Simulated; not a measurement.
# Single-point calculation of Ti₆O

- system: Ti₆O (7 atoms in the cell)
- method: DFT, PBE, plane waves, PAW, no spin polarisation

The structure derives from an entry of the Crystallography Open Database. Figures and captions count atoms from 1; the log counts them from 0 in places.

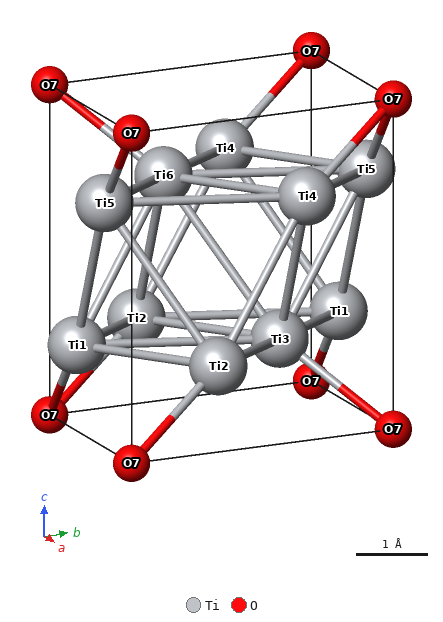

Figure 1. The structure as given in the input (ball-and-stick view of the cell of the calculation, seen slightly off an axis; atoms are numbered from 1 in the order of the input).

## The input
```yaml
crystal:
  lattice:
    - [5.114335395, 0.0, 0.0]
    - [-2.5571676975, 4.4291443755, 0.0]
    - [0.0, 0.0, 4.7491491852]
  atoms:
    - { symbol: Ti, position: [0.331199517, 0.0, 0.260184823] }
    - { symbol: Ti, position: [0.0, 0.331199517, 0.260184823] }
    - { symbol: Ti, position: [0.668800483, 0.668800483, 0.260184823] }
    - { symbol: Ti, position: [0.0, 0.668800483, 0.739815177] }
    - { symbol: Ti, position: [0.668800483, 0.0, 0.739815177] }
    - { symbol: Ti, position: [0.331199517, 0.331199517, 0.739815177] }
    - { symbol: O, position: [0.0, 0.0, 0.0] }
basis:
  ecutwfc: 420
kpoints:
  mp_grid: { grid: [12, 12, 8] }
hamiltonian:
  xc: pbe
scf:
  occupations: { method: gaussian, width: 0.01 }
output:
  forces: true
  eigenvalues: true
  stress: true
```

Run on 1 thread of Intel Xeon @ 2.50GHz (Skylake/Cascade Lake), 192 GiB of memory available, shared host.

Launched with:
```bash
dft run input.yaml --threads 1 --pin off --max-ram 2560MiB --backend cpu --events-out ev --progress --plain --runs-dir out
```

## The program's output
```
Engine: dft, x86_64-unknown-linux-gnu
Pseudopotentials: kind: paw
Pseudopotential: Ti, paw, valence charge 12, recommended cutoff 420 eV (normal), Ti.paw
Pseudopotential: O, paw, valence charge 6, recommended cutoff 420 eV (normal), O.paw
Functional definition: PBE
  parameter kappa = 0.804
  parameter beta = 0.06672455060314922
  exchange = pbe_x(kappa = kappa, mu = beta*pi^2/3)
  correlation = pbe_c(beta = beta)
Crystal: 7 atoms, lattice volume = 107.578 Å³
Basis set: ecut = 420 eV, 2097 PW (Γ), exchange–correlation on 72×72×64 points (8 copies of the dense FFT grid, shifted against one another)
Bands: 47, of which v1, the nominal top of the filled ones, is band 39 counted from 1 (38 counted from 0)
Symmetry: 12 space group operations
Space group: P-31m (ITA 162), of the structure as read, at distance tolerance 4.8e-5 Å
k-points: 131 of 1152
Non-local potential: Ti, projectors of the file, l = 0: 3, l = 1: 2, l = 2: 3, l = 3: 1
Non-local potential: O, projectors of the file, l = 0: 2, l = 1: 2, l = 2: 1
PAW form: soft (Blöchl's): semilocal exchange-correlation on the pseudo side does not see the compensation charge
PAW one-centre angular grid: Ti, 590 points (default); XC on 64 Gauss nodes
PAW one-centre angular grid: O, 110 points (default); XC on 64 Gauss nodes
Initial density: superposition of atomic densities (neutral atoms: chi_scale 0, normalization atom), corrected by the library's trained network
Initial wavefunctions: pseudopotential atomic-orbital guess
Functional: x = pbe(κ = 0.804, μ = 0.2195149727645171), c = pbe(β = 0.06672455060314922)
SCF iter   1: F=—  HF=-15568.632687 eV  |F-HF|=—  |Δ(HF+E_count)|=         —  Δρ=5.84e-3  dr2=2.96e-2  ethr=1.77e-3  ⟨swp⟩=7.4  Hψ=25108  notcnv=0
preconditioner: auto → Kerker (q_TF=auto, 2.586 Å⁻¹)  [metal: Δε(μ)=0.011 eV  Ē_g=3.555 eV  σ=0.010 eV  W_gap=0.47  n_scr=26 (ndim 8)  ℏωp=18.9 eV  f_vac=0.000  D(μ)=4.21/eV (n_scr^D=28)]
SCF iter   2: F=—  HF=-15568.629715 eV  |F-HF|=—  |Δ(HF+E_count)|=   2.97e-3  Δρ=3.07e-3  dr2=1.04e-2  ethr=3.80e-5  ⟨swp⟩=2.2  Hψ=9832  notcnv=0  defer=299
SCF iter   3: F=—  HF=-15568.628591 eV  |F-HF|=—  |Δ(HF+E_count)|=   1.12e-3  Δρ=9.63e-4  dr2=1.38e-3  ethr=1.33e-5  ⟨swp⟩=2.1  Hψ=8281  notcnv=0  defer=305
SCF iter   4: F=—  HF=-15568.628341 eV  |F-HF|=—  |Δ(HF+E_count)|=   2.50e-4  Δρ=2.72e-4  dr2=1.21e-4  ethr=1.77e-6  ⟨swp⟩=2.0  Hψ=8561  notcnv=0  defer=305
SCF iter   5: F=—  HF=-15568.628312 eV  |F-HF|=—  |Δ(HF+E_count)|=   2.88e-5  Δρ=8.95e-5  dr2=1.01e-5  ethr=1.55e-7  ⟨swp⟩=2.0  Hψ=7692  notcnv=0  defer=305
SCF iter   6: F=—  HF=-15568.628248 eV  |F-HF|=—  |Δ(HF+E_count)|=   6.40e-5  Δρ=3.13e-5  dr2=9.51e-7  ethr=1.30e-8  ⟨swp⟩=2.5  Hψ=9045  notcnv=0  defer=305
SCF iter   7: F=-15568.628248 eV  HF=-15568.628248 eV  |F-HF|=4.41e-8  |Δ(HF+E_count)|=   8.91e-8  Δρ=9.14e-6  dr2=9.19e-8  ethr=1.28e-10  ⟨swp⟩=8.1  Hψ=25588  notcnv=0
SCF 1 converged in 7 iterations: F = -15568.628248 eV  dr2 = 9.19e-8
  greatest PAW one-centre occupation: 0.999 electrons in one spin orbital (limit 2), on the Ti atom at site 5 (counted from 0), in its partial waves of l = 0
```

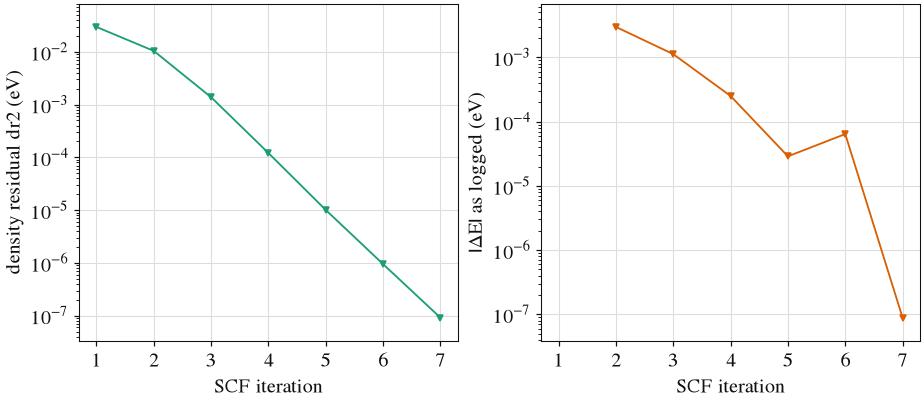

Figure 2. Convergence of the self-consistent field: density residual dr2 and size of the energy change against the SCF iteration. The residual falls at every step.

```
SCF converged after 7 iterations
Free energy (F): -15568.628248 eV
Harris-Foulkes:  -15568.628248 eV  (|F-HF|=4.41e-8)
Internal energy: -15568.628085 eV  (E = F + TS)
E sigma→0 (E₀):  -15568.628166 eV
Entropy (-TS):   -0.000164 eV (-0.023 meV/atom)
Fermi energy:    13.633100 eV
--- Per-component energies (eV) ---
  E_band       = -922.266766
  E_kinetic    = 1810.939567
  E_local      = -5191.176648  (includes V_loc(G=0)·N_el)
  E_nonlocal   = 94.053165
  E_hartree    = 2125.390255
  E_xc         = -659.968922
  E_vxc        = -827.804891  (∫ρ·V_xc dr)
  E_paw        = -6442.585165  (= ΣΔE_a)
  E_vpaw       = -1059.071237  (= ΣTr[D̂ρ^β])
  E_aug_tail   = 0.003067  (compensation charges beyond the density's cutoff)
  E_ewald      = -7305.283404
  E_smearing   = -0.000164  (= −TS)
  E_closure    = -0.000000  (closes the sum)
  Σ components = -15568.628248   (vs F -15568.628248, Δ=0.00e0)
--- Forces (eV/Å), atoms counted from 1 ---
  atom   1  Ti     0.00230851     0.00000000     0.00124155
  atom   2  Ti    -0.00115425     0.00199923     0.00124155
  atom   3  Ti    -0.00115425    -0.00199923     0.00124155
  atom   4  Ti     0.00115425    -0.00199923    -0.00124155
  atom   5  Ti    -0.00230851     0.00000000    -0.00124155
  atom   6  Ti     0.00115425     0.00199923    -0.00124155
  atom   7  O      0.00000000     0.00000000     0.00000000
  max |Σ_I F_I| component: 1.58e-17 eV/Å
--- Stress (GPa, compression-positive) ---
        0.001479       0.000000      -0.000000
       -0.000000       0.001479       0.000000
       -0.000000       0.000000      -0.066484
  P = ⅓ Tr σ = -0.0212 GPa (-0.212 kbar)
--- Band table (eV; the first three rows and the last of 131) ---
  k-point 0: bands = ["-43.2284", "-43.1055", "-43.0912", "-43.0912", "-43.0866", "-43.0866", "-19.8943", "-19.6314", "-19.5395", "-19.5156", "-19.5156", "-19.4806", "-19.4806", "-19.4309", "-19.4309", "-19.4222", "-19.3535", "-19.3535", "-19.3376", "-19.2006", "-19.2006", "-19.1531", "-19.1130", "-19.1130", "-6.9748", "6.6338", "6.7645", "6.7645", "8.2609", "11.7985", "12.0770", "12.1127", "12.2360", "12.2360", "12.4811", "12.6465", "12.6465", "13.5593", "13.7928", "13.7928", "14.2676", "14.2676", "14.4547", "14.7453", "14.7453", "15.0784", "15.2381"]
  k-point 1: bands = ["-43.2241", "-43.1099", "-43.0911", "-43.0911", "-43.0868", "-43.0868", "-19.8715", "-19.6207", "-19.5636", "-19.5636", "-19.5326", "-19.5028", "-19.5028", "-19.4340", "-19.3931", "-19.3931", "-19.3448", "-19.3205", "-19.3205", "-19.1975", "-19.1975", "-19.1776", "-19.1158", "-19.1158", "-6.9707", "6.5837", "6.7536", "6.7536", "8.4232", "11.6920", "12.1545", "12.1696", "12.2788", "12.2788", "12.5015", "12.6968", "12.6968", "13.4757", "13.7366", "13.7366", "14.1997", "14.1997", "14.4038", "14.6846", "14.6846", "15.0611", "15.2972"]
  k-point 2: bands = ["-43.2120", "-43.1222", "-43.0905", "-43.0905", "-43.0872", "-43.0872", "-19.8072", "-19.6226", "-19.6226", "-19.5896", "-19.5511", "-19.5511", "-19.5131", "-19.4688", "-19.3648", "-19.3347", "-19.3347", "-19.2700", "-19.2700", "-19.2448", "-19.1888", "-19.1888", "-19.1233", "-19.1233", "-6.9608", "6.4833", "6.7277", "6.7277", "8.8550", "11.4026", "12.2598", "12.3281", "12.3923", "12.3923", "12.5551", "12.8352", "12.8352", "13.3140", "13.5923", "13.5923", "14.0644", "14.0644", "14.2760", "14.5096", "14.5096", "15.0310", "15.4632"]
  k-point 130: bands = ["-43.1536", "-43.1450", "-43.1450", "-43.0844", "-43.0812", "-43.0812", "-19.7986", "-19.6280", "-19.6280", "-19.5462", "-19.5390", "-19.5390", "-19.4707", "-19.4439", "-19.4439", "-19.3067", "-19.3067", "-19.2885", "-19.2476", "-19.2476", "-19.2469", "-19.1667", "-19.1667", "-19.1570", "-6.9499", "6.5944", "6.5944", "6.7492", "10.6219", "10.6219", "11.1703", "11.9841", "11.9841", "12.1404", "12.3382", "12.3382", "12.6538", "13.3638", "13.3638", "14.2161", "14.3176", "14.3176", "14.4364", "14.4364", "14.4466", "15.4266", "15.4266"]
```

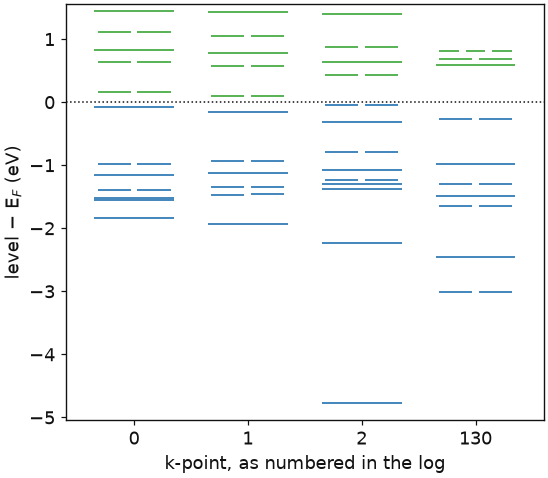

Figure 3. Kohn–Sham levels near the Fermi level (dotted) at the few k-points that the log prints; levels within 0.02 eV of each other stand side by side. The system is metallic on the full mesh.

## Key numbers

- outcome: converged
- space group (tolerance 0.01 Å): P-31m (162)
- electrons treated: 78
- free energy: −15568.6282 eV
- Fermi energy: 13.633 eV
- gap on the k-point mesh: none (metallic)
- pressure: −0.02 GPa
- largest force (length of the vector): 0.003 eV/Å
- wall time: 56 s
- peak memory: 0.75 GiB

## Remarks

Settings chosen away from the usual ones: scf.occupations.width set to 0.01 (from 0.1).
